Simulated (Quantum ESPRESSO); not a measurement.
# The band structure of BiBrO

BiBrO, tetragonal, space group P4/nmm (No. 129); a = 3.916 Å and c = 8.077 Å. These bands were taken from a PBEsol calculation with spin–orbit coupling by Quantum ESPRESSO (a plane-wave cutoff of 1034 eV). Dots are the computed points. Zero is the top of the valence band.

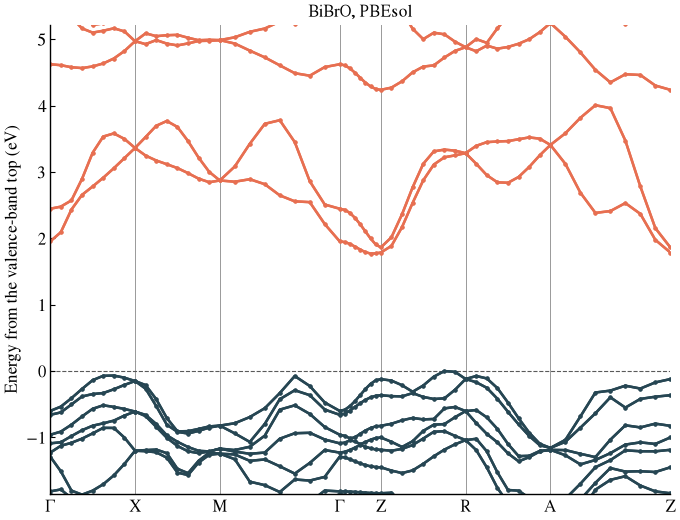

## Exercises

1. Where on the path is the highest filled state?
2. Where is the bottom of the conduction band?
3. Is the gap on this path direct, and how large is it?

## Answers

1. Between R and Z (about 25 % of the way from R).
2. Between Z and Γ (about 25 % of the way from Z).
3. Indirect, 1.77 eV; the smallest vertical gap is 1.91 eV.

Gaps from PBEsol tend to fall short of measured ones, often by a third or more.

Measured cost of this study's runs, whether or not they are used above (Quantum ESPRESSO's pw.x, PBEsol, spin-orbit, BiBrO, 6 atoms, cutoff 76 Ry), all on 16 MPI ranks of Arm Neoverse V2, shared host:

| run | k-mesh | wall time |
| --- | --- | --- |
| SCF | 6×6×4 | 2.5 min |
| bands at fixed density | – | 89 s |

Each time is that of one step. Some steps read the files of earlier runs, which need not all be listed here.

[This study's Quantum ESPRESSO runs used version 7.5.]
